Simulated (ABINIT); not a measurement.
# Neighbours in BiPt, shell by shell

BiPt (space group P6₃/mmc, No. 194), with a = 4.324 Å and c = 5.454 Å. The picture shows the structure after relaxing cell and atoms with LDA in ABINIT.

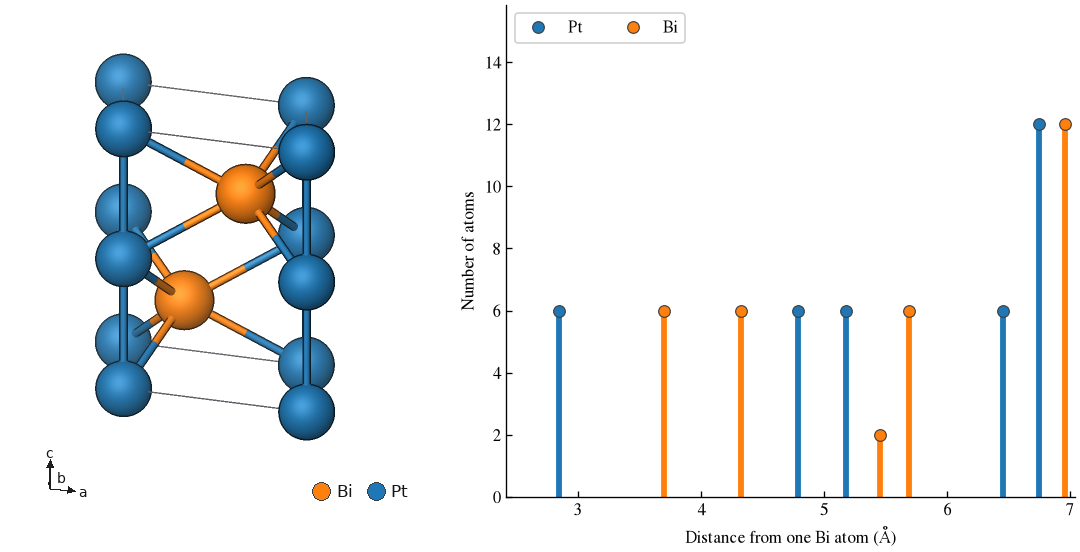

Counting outward from one Bi, the atoms come in shells: 6 Pt at 2.84 Å, 6 Bi at 3.70 Å, 6 Bi at 4.32 Å and 6 Pt at 4.79 Å. A pair distribution function has its peaks at these distances, each broadened by the atoms' motion. The nearest other Bi atoms lie 3.70 Å away, 1.30 times as far as the first shell.

| distance (Å) | element | atoms |
| --- | --- | --- |
| 2.845 | Pt | 6 |
| 3.697 | Bi | 6 |
| 4.324 | Bi | 6 |
| 4.792 | Pt | 6 |
| 5.176 | Pt | 6 |
| 5.454 | Bi | 2 |
| 5.689 | Bi | 6 |
| 6.455 | Pt | 6 |
| 6.744 | Pt | 12 |
| 6.960 | Bi | 12 |

The run says nothing on whether this crystal structure is the stable one.

The run (ABINIT, relax cell and atoms, LDA, BiPt, 4 atoms, k-mesh 9×9×6, cutoff 544.2 eV) took 3.2 min on 8 MPI ranks of Arm Neoverse V2, shared host.
